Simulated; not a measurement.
# Cl vacancy in AlClO: how the atoms around it move

A Cl vacancy in AlClO, a crystal with space group Pmmn: neutral, in a supercell of 47 atoms whose total spin moment was set to 1 μB. The atoms were relaxed with LDA.

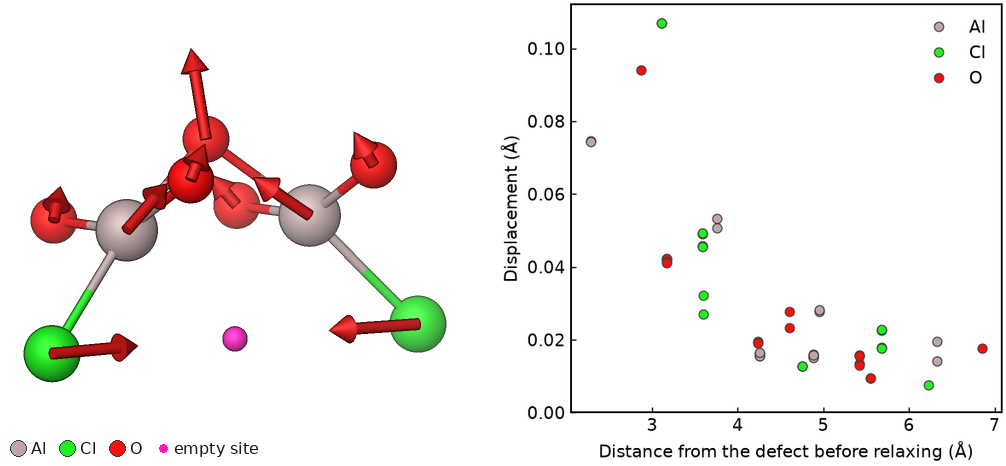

Left: the surroundings of the defect before relaxing, with arrows 14 times as long as the displacements. Right: how far each atom moves.

The nearest neighbours of the empty site are two Al. Their distance from it stays at 2.27 Å. Most of their motion is sideways. The largest displacement is 0.11 Å; beyond 3.8 Å, half the shortest distance between a defect and its periodic image, no atom moves by more than 0.03 Å.

Measured cost: 14 s on 4 threads of Intel Xeon Platinum 8488C (Sapphire Rapids), shared host (relaxation of atoms, LDA, spin-polarised, Al16Cl15O16, 47 atoms, k-mesh 1×1×1, cutoff 420 eV).
